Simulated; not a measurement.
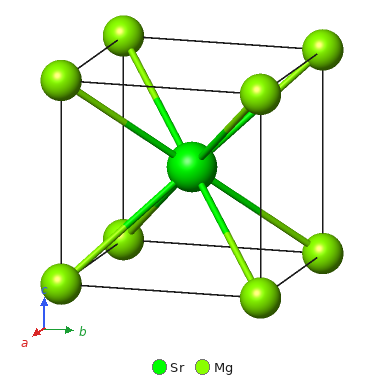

System: SrMg, space group Pm-3m (No. 221). The picture shows the cell.

Starting cell:
```yaml
crystal:
  lattice:
    - [3.90000, 0.00000, 0.00000]
    - [0.00000, 3.90000, 0.00000]
    - [0.00000, 0.00000, 3.90000]
  atoms:
    - { symbol: Sr, position: [0.50000, 0.50000, 0.50000] }
    - { symbol: Mg, position: [0.00000, 0.00000, 0.00000] }
```

Calculation: deformation of a crystal at fixed volume, lengths along the axis scaled against those across it, fractional coordinates fixed, by plane-wave density functional theory with PAW datasets, free energies less that of the undisturbed cell, pressure positive in compression; scalar-relativistic. Level: r2SCAN, no spin polarisation.

wave cutoff 500 eV; k mesh 14×14×14; occupations Gaussian; smearing width 0.15 eV; k shift (0, 0, 0) (mesh steps); start as given; path tetragonal; axis direction (0, 0, 1) (Cartesian unit vector).

What does the calculation give for the energy change and pressure against relative axial ratio? The relative axial ratio takes the values 0.650, 0.707, 0.780, 0.850, 0.920, 0.960, 1.000, 1.050, 1.100, 1.200, 1.300, 1.414, 1.500.

The energy change is 331 meV/atom at relative axial ratio 0.650 and 88 meV/atom at 1.500; the lowest computed point is at relative axial ratio 1.000 (0 meV/atom), in a single well. The pressure goes from 6.267 GPa at relative axial ratio 0.650 to 5.889 GPa at 1.500, not monotonically, with a high of 6.685 GPa at 1.000.

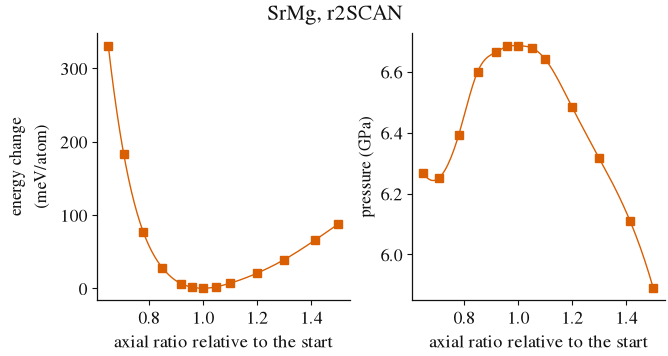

Keep in mind: reference crystal is not relaxed.

Cost: 13 of the runs behind this (r2SCAN single point; inputs of 2 atoms) needed 22 to 60 s of wall time each (median 55 s), on one thread of Arm Neoverse N1. Launch command: `dft run input.yaml --threads 1 --pin off --max-ram 2560MiB --backend cpu --events-out ev --progress --plain --runs-dir out`. The hosts were shared with other jobs. The program was a development build.
